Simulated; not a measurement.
# Run report: CH2BFI (charge +1), single-point calculation

System: CH2BFI, charge +1.
Method: RKS r2SCAN-D4/def2-TZVPP.

The geometry comes from this level: PBE0-D4/def2-TZVP.

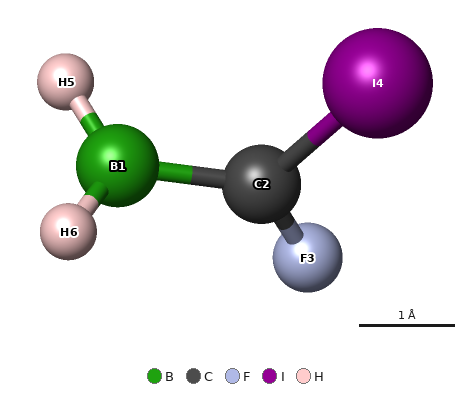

**Figure 1.** The structure (ball-and-stick view, seen at a tilt; atoms are numbered from 1 in the order of the input). Bond lengths as drawn: B–C 1.55 Å, B–H 1.19 Å, C–F 1.27 Å and C–I 2.00 Å.

**Results in brief**

```csv
quantity,value
outcome,converged
total energy,−12556.2817 eV
mean-field energy,−12556.2571 eV
dispersion energy,−0.0246 eV
SCF solution under orbital rotations,stable
hardware,"2 threads of Intel Xeon, 15 GiB of memory available, shared host"
wall time,2.3 s (CPU time 4.3 s)
peak memory,0.21 GiB
```

**Input**
```yaml
crystal:
  periodic: [false, false, false]
  atoms:
    - {symbol: B, position_ang: [0.107737, 0.857173, 0.051218]}
    - {symbol: C, position_ang: [-0.101947, -0.668426, 0.205885]}
    - {symbol: F, position_ang: [-0.259634, -1.261119, 1.312911]}
    - {symbol: I, position_ang: [-0.115377, -1.722640, -1.491926]}
    - {symbol: H, position_ang: [-0.859097, 1.533244, -0.115398]}
    - {symbol: H, position_ang: [1.228317, 1.261769, 0.037309]}
basis:
  gaussian: {orbitals: def2-TZVPP}
total_charge: 1
hamiltonian: {xc: r2scan, dispersion: d4}
```

Command:
```bash
dft run in.yaml --threads 2 --pin off --events-out ev --progress --plain --max-ram 4352MiB
```

**Output**
```
Functional definition: r2SCAN
  name "r2SCAN"
  cite "Furness, Kaplan, Ning, Perdew & Sun, J. Phys. Chem. Lett. 11, 8208 (2020) doi:10.1021/acs.jpclett.0c02405"
  cite "Furness, Kaplan, Ning, Perdew & Sun, J. Phys. Chem. Lett. 11, 9248 (2020) doi:10.1021/acs.jpclett.0c03077"
  parent r2scan
  parameter k0 = 0.174
  parameter k1 = 0.065
  parameter a1 = 4.9479
  exchange = r2scan_x(k0 = k0, k1 = k1, a1 = a1)
  correlation = r2scan_c
990 factors; their error is unknown
mean field evaluation 1: about -12515.7895 eV, gradient 1.2e2 eV
mean field evaluation 2: about -11741.7024 eV, gradient 4.5e2 eV
mean field evaluation 4: about -12542.8297 eV, gradient 9.3e1 eV
mean field evaluation 8: about -12556.2737 eV, gradient 4.0e-1 eV
mean field evaluation 16: about -12556.2571 eV, gradient 7.7e-4 eV
mean field -12556.25710675 eV, -461.4339377364 hartree, gradient 3.2e-5 eV, S^2 0.000000; 0 other end points of the search recorded, 0 dependent functions left out
reference -12556.25711823 eV, -461.4339381581 hartree; 23, 23 occupied and 148, 148 virtual orbitals, 990 factors
Total energy: -12556.28167381 eV, -461.4348405592 hartree
```
